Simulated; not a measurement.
**Charge state +1 of V_B-Se_P in BP (F-43m)**

Aim: the structure, spin and electronic states of V_B-Se_P in BP (F-43m) with charge +1. The model is a cell of 54 host atoms with 1 site emptied and Se put on another atom's site.

Method: plane-wave PAW DFT, r2SCAN; relaxation and single points of a defect supercell at fixed charge in a uniform background.

## Step 1: The structure

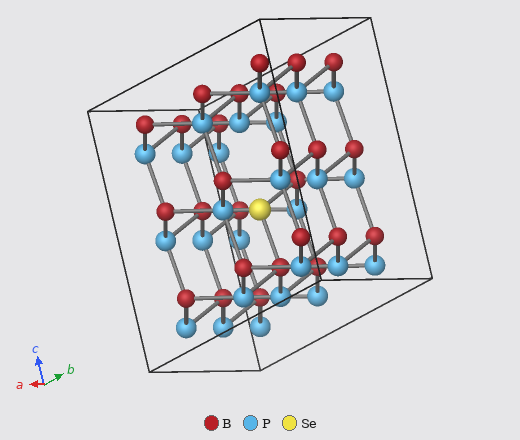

Start, viewed slightly off an axis; boron red, phosphorus blue, selenium yellow.

The cell holds 53 atoms: 26 B, 26 P and 1 Se. Its edges and angles: a = 9.623 Å, b = 9.623 Å, c = 9.623 Å, α = 60.0°, β = 60.0°, γ = 60.0°. It derives from BP (space group F-43m). Nearest the centre at fractional (0.625, 0.292, 0.625): Se22 at 0.98 Å, P24 at 2.47 Å, P40 at 2.47 Å, P28 at 2.47 Å, B41 at 2.47 Å, B45 at 2.47 Å, B29 at 2.47 Å, B5 at 3.35 Å. The cell carries charge +1.

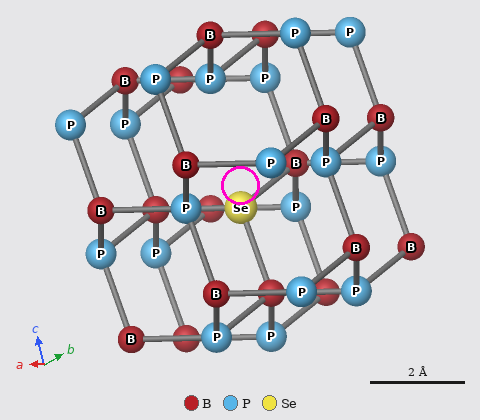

The atoms within 5 Å of the centre. A ring marks the centre wherever it is empty.

Screening for the image-charge correction: ε∞ = 9.31, ε0 = 9.42, computed on the host (DFPT, PBEsol, on the r2SCAN cell), and a cell off the functional's own equilibrium shifts the ionic part.

The cell's shortest repeat is 9.6 Å.

The run is spin-polarised, with the moment locked to 1 μB.

## Step 2: Geometry, r2SCAN

Each atom starts 0.05 Å or so off its site in a random direction: a symmetric start keeps its symmetry, and would miss off-centre moves and Jahn–Teller distortions. Forces are taken on a 2×2×2 shifted mesh. The cell holds 1 electron fewer than the neutral one, with a uniform background that keeps it neutral on the whole. The electron count is odd, so at least one spin is unpaired; this run locks the moment at 1 μB.

Contents of qp1_M1.relax/input.yaml:

```yaml
crystal:
  lattice:
    - [0.0, 6.80455623, 6.80455623]
    - [6.80455623, 0.0, 6.80455623]
    - [6.80455623, 6.80455623, 0.0]
  atoms:
    - { symbol: B, position: [0.0, 0.0, 0.0] }
    - { symbol: P, position: [0.25, 0.25, 0.25] }
    - { symbol: B, position: [0.0, 0.0, 0.33333333] }
    - { symbol: P, position: [0.25, 0.25, 0.58333333] }
    - { symbol: B, position: [0.0, 0.0, 0.66666667] }
    - { symbol: P, position: [0.25, 0.25, 0.91666667] }
    - { symbol: B, position: [0.0, 0.33333333, 0.0] }
    - { symbol: P, position: [0.25, 0.58333333, 0.25] }
    - { symbol: B, position: [0.0, 0.33333333, 0.33333333] }
    - { symbol: P, position: [0.25, 0.58333333, 0.58333333] }
    - { symbol: B, position: [0.0, 0.33333333, 0.66666667] }
    - { symbol: P, position: [0.25, 0.58333333, 0.91666667] }
    - { symbol: B, position: [0.0, 0.66666667, 0.0] }
    - { symbol: P, position: [0.25, 0.91666667, 0.25] }
    - { symbol: B, position: [0.0, 0.66666667, 0.33333333] }
    - { symbol: P, position: [0.25, 0.91666667, 0.58333333] }
    - { symbol: B, position: [0.0, 0.66666667, 0.66666667] }
    - { symbol: P, position: [0.25, 0.91666667, 0.91666667] }
    - { symbol: B, position: [0.33333333, 0.0, 0.0] }
    - { symbol: P, position: [0.58333333, 0.25, 0.25] }
    - { symbol: B, position: [0.33333333, 0.0, 0.33333333] }
    - { symbol: Se, position: [0.58333333, 0.25, 0.58333333] }
    - { symbol: B, position: [0.33333333, 0.0, 0.66666667] }
    - { symbol: P, position: [0.58333333, 0.25, 0.91666667] }
    - { symbol: B, position: [0.33333333, 0.33333333, 0.0] }
    - { symbol: P, position: [0.58333333, 0.58333333, 0.25] }
    - { symbol: B, position: [0.33333333, 0.33333333, 0.33333333] }
    - { symbol: P, position: [0.58333333, 0.58333333, 0.58333333] }
    - { symbol: B, position: [0.33333333, 0.33333333, 0.66666667] }
    - { symbol: P, position: [0.58333333, 0.58333333, 0.91666667] }
    - { symbol: B, position: [0.33333333, 0.66666667, 0.0] }
    - { symbol: P, position: [0.58333333, 0.91666667, 0.25] }
    - { symbol: B, position: [0.33333333, 0.66666667, 0.33333333] }
    - { symbol: P, position: [0.58333333, 0.91666667, 0.58333333] }
    - { symbol: B, position: [0.33333333, 0.66666667, 0.66666667] }
    - { symbol: P, position: [0.58333333, 0.91666667, 0.91666667] }
    - { symbol: B, position: [0.66666667, 0.0, 0.0] }
    - { symbol: P, position: [0.91666667, 0.25, 0.25] }
    - { symbol: B, position: [0.66666667, 0.0, 0.33333333] }
    - { symbol: P, position: [0.91666667, 0.25, 0.58333333] }
    - { symbol: B, position: [0.66666667, 0.0, 0.66666667] }
    - { symbol: P, position: [0.91666667, 0.25, 0.91666667] }
    - { symbol: B, position: [0.66666667, 0.33333333, 0.0] }
    - { symbol: P, position: [0.91666667, 0.58333333, 0.25] }
    - { symbol: B, position: [0.66666667, 0.33333333, 0.33333333] }
    - { symbol: P, position: [0.91666667, 0.58333333, 0.58333333] }
    - { symbol: P, position: [0.91666667, 0.58333333, 0.91666667] }
    - { symbol: B, position: [0.66666667, 0.66666667, 0.0] }
    - { symbol: P, position: [0.91666667, 0.91666667, 0.25] }
    - { symbol: B, position: [0.66666667, 0.66666667, 0.33333333] }
    - { symbol: P, position: [0.91666667, 0.91666667, 0.58333333] }
    - { symbol: B, position: [0.66666667, 0.66666667, 0.66666667] }
    - { symbol: P, position: [0.91666667, 0.91666667, 0.91666667] }
  host:
    repeats: [3, 3, 3]
    atoms:
      - { symbol: B, position: [0.0, 0.0, 0.0] }
      - { symbol: P, position: [0.75, 0.75, 0.75] }
total_charge: 1
basis:
  ecutwfc: 500
  xc_grid: 2
hamiltonian:
  xc: r2scan
  pseudopotentials: { kind: paw, paw: { folder: soft_1 } }
kpoints:
  mp_grid: { grid: [2, 2, 2], shift: [0.5, 0.5, 0.5] }
magnetization:
  spin_polarized: true
  initial_magnetization: 1
  spin_locking: { lock_magnetization: hard }
scf:
  occupations: { method: fixed }
  max_iter: 80
output:
  forces: true
  charged_corrections:
    epsilon: 9.31
    static_epsilon: 9.42
    defect_position: [0.625, 0.291667, 0.625]
relax:
  f_tol: 0.02
  max_steps: 80
  random_displacement: { amplitude: 0.05, seed: 3713 }
checkpoint:
  write: "../qp1_M1.relax.run"
  compress: false
  write_wavefunctions: true
  write_every: 100000
```

On the command line:

```sh
$ dft run input.yaml --threads 4 --pin off --max-ram 7536MiB --backend cpu --events-out ev --progress --plain --runs-dir out
```

Numbers of over 12 decimals in the logs are rounded to 6 here.

The program printed:

```text
[... repeated set-up lines and file paths are left out, and long positions are rounded to six places ...]
Warning: This run holds its total moment fixed (magnetization.spin_locking.lock_magnetization: hard) and mixes its density by anderson or broyden (scf.mixing.algorithm, typed or taken by auto). [...]
Engine: dft, aarch64-unknown-linux-gnu
Pseudopotentials: kind: paw
Pseudopotential: B, paw, valence charge 3, recommended cutoff 500 eV (meta_gga), soft_1/B.paw
Pseudopotential: P, paw, valence charge 5, recommended cutoff 500 eV (meta_gga), soft_1/P.paw
Pseudopotential: Se, paw, valence charge 16, recommended cutoff 500 eV (meta_gga), soft_1/Se.paw
Functional definition: r2SCAN
  parameter k0 = 0.174
  parameter k1 = 0.065
  parameter a1 = 4.9479
  exchange = r2scan_x(k0 = k0, k1 = k1, a1 = a1)
  correlation = r2scan_c
Crystal: 53 atoms, lattice volume = 630.129 Å³
Basis set: ecut = 500 eV, 16049 PW (Γ), exchange–correlation on 144×144×144 points (8 copies of the dense FFT grid, shifted against one another)
Bands: 165, of which v1, the nominal top of the filled ones, is band 112 counted from 1 (111 counted from 0)
Symmetry: 1 space group operations
k-points: 4 of 8 (time reversal used)
Non-local potential: B, projectors of the file, l = 0: 2, l = 1: 2, l = 2: 1
Non-local potential: P, projectors of the file, l = 0: 2, l = 1: 2, l = 2: 1
Non-local potential: Se, projectors of the file, l = 0: 2, l = 1: 2, l = 2: 3, l = 3: 1
PAW form: soft (Blöchl's): semilocal exchange-correlation on the pseudo side does not see the compensation charge
PAW frozen core: B, regenerated for the run's functional (the file was generated under x = pbe(κ = 0.804, μ = 0.219515), c = pbe(β = 0.066725))
PAW frozen core: P, regenerated for the run's functional (the file was generated under x = pbe(κ = 0.804, μ = 0.219515), c = pbe(β = 0.066725))
PAW frozen core: Se, regenerated for the run's functional (the file was generated under x = pbe(κ = 0.804, μ = 0.219515), c = pbe(β = 0.066725))
PAW one-centre angular grid: B, 302 points (default); XC on 223 of its mesh's 2233 points in the sphere
PAW one-centre angular grid: P, 302 points (default); XC on 160 Gauss nodes
PAW one-centre angular grid: Se, 590 points (default); XC on 160 Gauss nodes
Initial density: superposition of atomic densities (chi_scale 0.1, normalization cell, long waves kept (reshape's long-wave potential 0.22 eV rms))
Starting moments: Σ|m| = 1 μB on 53 of 53 sites
Initial wavefunctions: pseudopotential atomic-orbital guess
Functional: x = r2scan, c = r2scan; τ floored in thin density (d = 2e-4 eV/Å³)
SCF iter   1: F=—  HF=-29329.006682 eV  |F-HF|=—  |Δ(HF+E_count)|=         —  Δρ=4.31e-2 (↑4.23e-2 ↓4.31e-2)  dr2=5.91e1  dr2_τ=1.38e0  dr2_m=3.53e-2  M=1.000 μB ∫|m|=1.007 μB  β_m=1.20  ethr=3.10e-3  ⟨swp⟩=5.0  Hψ=4697  notcnv=0  defer=398
preconditioner: auto → Resta (q_TF=auto, 2.295 Å⁻¹)  ε∞=4.5  [insulator: Δε(μ)=0.055 eV  Ē_g=11.601 eV  n_scr=136 (ndim 8)  ℏωp=21.6 eV  f_vac=0.000  ε∞_Penn≈4.5]
spin=Collinear: Resta preconditioning applied to the charge; magnetization (m = ρ↑ − ρ↓) channel mixes plain (no charge-response kernel on spin).
SCF iter   2: F=—  HF=-29320.780171 eV  |F-HF|=—  |Δ(HF+E_count)|=    8.23e0  Δρ=2.92e-2 (↑2.92e-2 ↓2.92e-2)  dr2=2.49e1  dr2_τ=4.58e-2  dr2_m=1.72e-3  M=1.000 μB ∫|m|=1.060 μB  β_m=1.20  ethr=3.10e-3  ⟨swp⟩=3.0  Hψ=2109  notcnv=0  defer=410  κ⁻¹=1.0e0(r=1)
SCF iter   3: F=—  HF=-29316.836847 eV  |F-HF|=—  |Δ(HF+E_count)|=    3.94e0  Δρ=1.07e-2 (↑1.05e-2 ↓1.07e-2)  dr2=2.64e0  dr2_τ=9.65e-3  dr2_m=1.75e-3  M=1.000 μB ∫|m|=1.126 μB  β_m=1.20  ethr=3.10e-3  ⟨swp⟩=3.4  Hψ=2141  notcnv=0  defer=410  κ⁻¹=4.9e-2(r=2)
SCF iter   4: F=—  HF=-29316.748415 eV  |F-HF|=—  |Δ(HF+E_count)|=   8.84e-2  Δρ=5.95e-3 (↑5.91e-3 ↓5.95e-3)  dr2=9.33e-1  dr2_τ=2.75e-3  dr2_m=1.24e-4  M=1.000 μB ∫|m|=1.130 μB  β_m=1.20  ethr=1.18e-3  ⟨swp⟩=2.0  Hψ=1292  notcnv=0  defer=412  κ⁻¹=8.3e-3(r=3)
SCF iter   5: F=—  HF=-29316.725434 eV  |F-HF|=—  |Δ(HF+E_count)|=   2.30e-2  Δρ=1.28e-3 (↑1.28e-3 ↓1.23e-3)  dr2=4.60e-2  dr2_τ=4.83e-4  dr2_m=5.04e-4  M=1.000 μB ∫|m|=1.134 μB  β_m=1.20  ethr=4.18e-4  ⟨swp⟩=2.6  Hψ=1845  notcnv=0  defer=412  κ⁻¹=1.6e-4(r=4)
SCF iter   6: F=—  HF=-29316.724507 eV  |F-HF|=—  |Δ(HF+E_count)|=   9.27e-4  Δρ=7.61e-4 (↑7.43e-4 ↓7.61e-4)  dr2=1.25e-2  dr2_τ=8.89e-5  dr2_m=6.49e-5  M=1.000 μB ∫|m|=1.130 μB  β_m=1.20  ethr=2.06e-5  ⟨swp⟩=3.0  Hψ=1883  notcnv=0  defer=412  κ⁻¹=1.3e-4(r=5)
SCF iter   7: F=—  HF=-29316.727920 eV  |F-HF|=—  |Δ(HF+E_count)|=   3.41e-3  Δρ=4.09e-4 (↑4.09e-4 ↓4.09e-4)  dr2=2.32e-3  dr2_τ=4.82e-5  dr2_m=1.36e-5  M=1.000 μB ∫|m|=1.125 μB  β_m=1.20  ethr=5.62e-6  ⟨swp⟩=2.2  Hψ=1921  notcnv=0  defer=412  κ⁻¹=2.8e-5(r=6)
SCF iter   8: F=—  HF=-29316.728863 eV  |F-HF|=—  |Δ(HF+E_count)|=   9.43e-4  Δρ=1.65e-4 (↑1.65e-4 ↓1.60e-4)  dr2=3.42e-4  dr2_τ=5.67e-6  dr2_m=6.80e-6  M=1.000 μB ∫|m|=1.123 μB  β_m=1.20  ethr=1.04e-6  ⟨swp⟩=2.0  Hψ=2221  notcnv=0  defer=412  κ⁻¹=6.9e-6(r=7)
SCF iter   9: F=—  HF=-29316.729112 eV  |F-HF|=—  |Δ(HF+E_count)|=   2.49e-4  Δρ=6.62e-5 (↑6.62e-5 ↓6.30e-5)  dr2=7.55e-5  dr2_τ=4.82e-7  dr2_m=1.62e-6  M=1.000 μB ∫|m|=1.123 μB  β_m=1.20  ethr=1.53e-7  ⟨swp⟩=2.0  Hψ=1809  notcnv=0  defer=412  κ⁻¹=1.5e-6(r=8)
SCF iter  10: F=—  HF=-29316.729151 eV  |F-HF|=—  |Δ(HF+E_count)|=   3.92e-5  Δρ=3.24e-5 (↑3.24e-5 ↓2.51e-5)  dr2=1.35e-5  dr2_τ=9.02e-8  dr2_m=1.15e-6  M=1.000 μB ∫|m|=1.125 μB  β_m=1.20  ethr=3.39e-8  ⟨swp⟩=2.6  Hψ=1814  notcnv=0  defer=412  κ⁻¹=4.3e-7(r=8)
SCF iter  11: F=—  HF=-29316.729160 eV  |F-HF|=—  |Δ(HF+E_count)|=   9.29e-6  Δρ=2.24e-5 (↑2.24e-5 ↓1.44e-5)  dr2=4.96e-6  dr2_τ=4.64e-8  dr2_m=7.10e-7  M=1.000 μB ∫|m|=1.124 μB  β_m=1.20  ethr=4.48e-9  ⟨swp⟩=5.0  Hψ=3840  notcnv=0  κ⁻¹=1.1e-6(r=8)
SCF iter  12: F=—  HF=-29316.729168 eV  |F-HF|=—  |Δ(HF+E_count)|=   8.08e-6  Δρ=1.82e-5 (↑1.82e-5 ↓1.06e-5)  dr2=2.73e-6  dr2_τ=2.16e-8  dr2_m=5.70e-7  M=1.000 μB ∫|m|=1.124 μB  β_m=1.20  ethr=2.22e-9  ⟨swp⟩=5.0  Hψ=3852  notcnv=0  κ⁻¹=3.3e-7(r=8)
SCF iter  13: F=—  HF=-29316.729175 eV  |F-HF|=—  |Δ(HF+E_count)|=   6.83e-6  Δρ=1.65e-5 (↑1.65e-5 ↓8.99e-6)  dr2=2.35e-6  dr2_τ=1.43e-8  dr2_m=4.62e-7  M=1.000 μB ∫|m|=1.125 μB  β_m=1.20  ethr=1.22e-9  ⟨swp⟩=5.0  Hψ=3719  notcnv=0  κ⁻¹=1.6e-6(r=8)
SCF iter  14: F=—  HF=-29316.729182 eV  |F-HF|=—  |Δ(HF+E_count)|=   6.62e-6  Δρ=1.48e-5 (↑1.48e-5 ↓8.00e-6)  dr2=1.94e-6  dr2_τ=1.13e-8  dr2_m=3.63e-7  M=1.000 μB ∫|m|=1.125 μB  β_m=1.20  ethr=1.05e-9  ⟨swp⟩=5.0  Hψ=3727  notcnv=0  κ⁻¹=4.2e-6(r=8)
[...]
SCF iter   1: F=—  HF=-29318.210479 eV  |F-HF|=—  |Δ(HF+E_count)|=         —  Δρ=1.22e-5 (↑1.22e-5 ↓1.14e-5)  dr2=3.03e-6  dr2_τ=2.94e-7  dr2_m=1.34e-7  M=1.000 μB ∫|m|=1.127 μB  β_m=1.20  ethr=1.50e-8  ⟨swp⟩=4.9  Hψ=2581  notcnv=0  defer=412
SCF iter   2: F=—  HF=-29318.210480 eV  |F-HF|=—  |Δ(HF+E_count)|=   1.15e-6  Δρ=8.90e-6 (↑8.90e-6 ↓8.30e-6)  dr2=1.49e-6  dr2_τ=3.75e-9  dr2_m=5.21e-8  M=1.000 μB ∫|m|=1.127 μB  β_m=1.20  ethr=1.36e-9  ⟨swp⟩=2.0  Hψ=1906  notcnv=0  defer=412  κ⁻¹=1.0e0(r=1)
SCF iter   3: F=—  HF=-29318.210480 eV  |F-HF|=—  |Δ(HF+E_count)|=   3.67e-7  Δρ=4.75e-6 (↑4.75e-6 ↓4.19e-6)  dr2=3.14e-7  dr2_τ=8.99e-10  dr2_m=1.73e-8  M=1.000 μB ∫|m|=1.127 μB  β_m=1.20  ethr=6.68e-10  ⟨swp⟩=3.0  Hψ=1804  notcnv=0  defer=412  κ⁻¹=1.8e-1(r=2)
SCF iter   4: F=—  HF=-29318.210480 eV  |F-HF|=—  |Δ(HF+E_count)|=   2.47e-7  Δρ=2.22e-6 (↑2.22e-6 ↓1.99e-6)  dr2=7.43e-8  dr2_τ=2.49e-10  dr2_m=3.98e-9  M=1.000 μB ∫|m|=1.127 μB  β_m=1.20  ethr=4.48e-11  ⟨swp⟩=3.0  Hψ=4526  notcnv=0  κ⁻¹=1.0e-2(r=3)
SCF iter   5: F=—  HF=-29318.210480 eV  |F-HF|=—  |Δ(HF+E_count)|=   9.86e-8  Δρ=1.06e-6 (↑1.06e-6 ↓9.40e-7)  dr2=1.78e-8  dr2_τ=6.76e-11  dr2_m=7.35e-10  M=1.000 μB ∫|m|=1.127 μB  β_m=1.20  ethr=3.33e-11  ⟨swp⟩=5.2  Hψ=3994  notcnv=0  κ⁻¹=2.4e-3(r=4)
SCF iter   6: F=-29318.210480 eV  HF=-29318.210480 eV  |F-HF|=4.40e-9  |Δ(HF+E_count)|=   2.18e-8  Δρ=6.50e-7 (↑6.50e-7 ↓5.89e-7)  dr2=7.26e-9  dr2_τ=3.20e-11  dr2_m=1.80e-10  M=1.000 μB ∫|m|=1.127 μB  ethr=7.99e-12  ⟨swp⟩=4.6  Hψ=3306  notcnv=0
SCF 11 converged in 6 iterations: F = -29318.210480 eV  dr2 = 7.26e-9
relax step  11: F+E_penalty+E_count = -29318.21048043 eV  Δ(F+E_penalty+E_count) = -2.140e-6 eV  max|allowed force component| = 1.898e-3 eV/Å  Δτ_max = 0.0004 Å  (6 SCF iters, accepted)
NSCF: frozen V_eff on 4 k-points
the band table was solved once a step of the walk had ended and its energy, with any forces and stress, was formed, with the checks that follow a solve (7926 applications of the Hamiltonian). They found nothing against the state; [...]
iter 1 solved again at ethr=3.26e-12 eV; its pass at ethr=3.10e-3 eV (dr2=7.26e-9 eV) is discarded
SCF iter   1: F=—  HF=-29318.210480 eV  |F-HF|=—  |Δ(HF+E_count)|=         —  Δρ=6.51e-7 (↑6.51e-7 ↓5.89e-7)  dr2=7.26e-9  dr2_τ=3.21e-11  dr2_m=1.83e-10  M=1.000 μB ∫|m|=1.127 μB  β_m=1.20  ethr=3.26e-12  ⟨swp⟩=1.0  Hψ=3672  notcnv=0
SCF iter   2: F=-29318.210480 eV  HF=-29318.210480 eV  |F-HF|=3.16e-9  |Δ(HF+E_count)|=   2.82e-9  Δρ=5.15e-7 (↑5.15e-7 ↓4.78e-7)  dr2=4.72e-9  dr2_τ=1.25e-11  dr2_m=9.80e-11  M=1.000 μB ∫|m|=1.127 μB  ethr=3.25e-12  ⟨swp⟩=3.0  Hψ=2247  notcnv=0
SCF 12 converged in 2 iterations: F = -29318.210480 eV  dr2 = 4.72e-9
NSCF: frozen V_eff on 4 k-points
the band table was solved once a step of the walk had ended and its energy, with any forces and stress, was formed, with the checks that follow a solve (4973 applications of the Hamiltonian). They found nothing against the state; [...]
SCF converged after 2 iterations
Stability not checked: this state was not tested for a lower state beside it, because the mixer in use, unlike msr1, does not test its closes by its own steps (another_mixer; see scf.mixing.algorithm and scf.lower_state_search)
Magnetization: 1.0000 μB (112.0000 up, 111.0000 down)
Absolute magnetization: 1.1290 μB (∫|ρ↑−ρ↓|, with the PAW one-centre terms)
Spin contamination: 0.0230 ħ² per cell (⟨S²⟩ above its minimum at these occupations)
Per-site moments (μB) at R_I (Å): [(-0.000523131, 0.808551), (0.017218, 0.807671), (0.000201046, 0.809059), [... 50 left out ...]
Free energy (F): -29318.210480 eV
Harris-Foulkes:  -29318.210480 eV  (|F-HF|=3.16e-9)
Internal energy: -29318.210480 eV  (E = F + TS)
E sigma→0 (E₀):  -29318.210480 eV
Fermi energy:    9.375558 (↑ 9.665391, ↓ 8.707935) eV
--- Per-component energies (eV) ---
  E_band       = 92.700751
  E_kinetic    = 3227.417789
  E_local      = -4847.375787  (includes V_loc(G=0)·N_el)
  E_nonlocal   = 655.737693
  E_hartree    = 2151.410948
  E_xc         = -2707.188385
  E_vxc        = -2913.238627  (∫ρ·V_xc dr)
  E_paw        = -18927.374079  (= ΣΔE_a)
  E_vpaw       = -465.295152  (= ΣTr[D̂ρ^β])
  E_aug_tail   = 0.000003  (compensation charges beyond the density's cutoff)
  E_vtau       = 132.632995  (kinetic-family band-sum trace: ∫τ·v_τ [+ j·A + Jᵃ·Aᵃ] dr)
  E_ewald      = -8866.232507
  E_core_change = -4.606156  (= ΣΔE_core)
  E_smearing   = -0.000000  (= −TS)
  E_closure    = -0.000000  (closes the sum)
  E_deformation_potential = 16.155697  (in the stress; not in F)
  Σ components = -29318.210480   (vs F -29318.210480, Δ=0.00e0)
--- Forces (eV/Å), atoms counted from 1 ---
  atom   1  B     -0.00002065     0.00012025     0.00003628
  atom   2  P      0.00032192    -0.00030116    -0.00009036
  [... 2 atoms left out ...]
  atom   5  B     -0.00072935     0.00080691     0.00033882
  [... 16 atoms left out ...]
  atom  22  Se    -0.00023819    -0.00055338     0.00058483
  [... 1 atom left out ...]
  atom  24  P     -0.00002697    -0.00061558     0.00189851
  [... 3 atoms left out ...]
  atom  28  P      0.00129661    -0.00024278    -0.00053998
  atom  29  B     -0.00000355     0.00008882    -0.00029568
  [... 7 atoms left out ...]
  atom  37  B     -0.00060832     0.00056675    -0.00032023
  [... 2 atoms left out ...]
  atom  40  P      0.00052973     0.00064619    -0.00062005
  atom  41  B     -0.00020878     0.00031496    -0.00026519
  [... 3 atoms left out ...]
  atom  45  B     -0.00020749     0.00004110    -0.00052984
  [... 5 atoms left out ...]
  atom  51  P      0.00008072    -0.00001904    -0.00013371
  [... 2 atoms left out ...]
  max |Σ_I F_I| component: 4.62e-3 eV/Å
--- Charged-cell corrections in eV (Makov–Payne, q = +1.000 e, ε = 9.420) ---
  F (periodic)     = -29318.210480  (uncorrected; the corrections below are reported, never added to it)
  E_corr1          = +0.257494  (monopole, q²α_M/2εL)
  F Makov-Payne    = -29317.952986  (F + E_corr1; no measured alignment; for a localised charge, not one spread in a band: unchecked)
  no potential alignment in this run, which stands beside a crystal: run the host's input off dft write-host-input, and read the two finished runs by dft place-levels (neither reads a slab, a wire or a sheet, whose cell leaves a vacuum)
--- Band table (eV; the first three rows and the last of 8) ---
  k-point 0 ↑: bands = ["-40.2024", "-40.2021", "-40.1316", "-40.1305", [... 157 left out ...] "15.3337", "15.3488", "15.5168", "15.7901"]
  k-point 1 ↑: bands = ["-40.2024", "-40.2021", "-40.1316", "-40.1305", [... 157 left out ...] "15.5471", "15.5664", "15.6409", "15.7151"]
  [... further k-points left out ...]
--- Relaxed structure (11 steps of the walk, 11 accepted, 0 SCFs on fresh bases) ---
  F+E_penalty+E_count = -29318.21048043 eV   max|allowed force component| = 1.898e-3 eV/Å
  atoms:
    - { symbol: B, position: [-0.000745, 0.001251, -0.000851] }
    - { symbol: P, position: [0.249734, 0.250396, 0.249642] }
    [... 2 atoms left out ...]
    - { symbol: B, position: [-0.003609, 0.002020, 0.666992] }
    [... 16 atoms left out ...]
    - { symbol: Se, position: [0.586050, 0.252871, 0.586032] }
    [... 1 atom left out ...]
    - { symbol: P, position: [0.580139, 0.250423, 0.924940] }
    [... 3 atoms left out ...]
    - { symbol: P, position: [0.582868, 0.590655, 0.582588] }
    - { symbol: B, position: [0.324309, 0.335889, 0.668014] }
    [... 7 atoms left out ...]
    - { symbol: B, position: [0.667088, 0.001897, -0.003599] }
    [... 2 atoms left out ...]
    - { symbol: P, position: [0.924841, 0.250632, 0.580062] }
    - { symbol: B, position: [0.667969, -0.008195, 0.667888] }
    [... 3 atoms left out ...]
    - { symbol: B, position: [0.668102, 0.335895, 0.324252] }
    [... 5 atoms left out ...]
    - { symbol: P, position: [0.916882, 0.916989, 0.582038] }
    [... 2 atoms left out ...]
```

Run time: 13 min. Hardware: 4 threads of Arm Neoverse V1, shared host; peak memory 3.6 GiB.

(Continued in part 2 of 2.)

[Logs are printed without paths, hosts, clocks, repeated set-up lines and the standing remarks that a program may print on its own settings, such as how far it seeks lower states.]

[Hosts, paths, dates, database ids (printed as entryN), source tags and the programs' standing remarks are cut or masked in the printed files.]

[A defect's name tells the site on which it was built; relaxed atoms can leave that site.]

[For some hosts the program warned that the k-mesh of the response run may be too coarse for force constants and the static dielectric constant; such warnings are not shown here.]
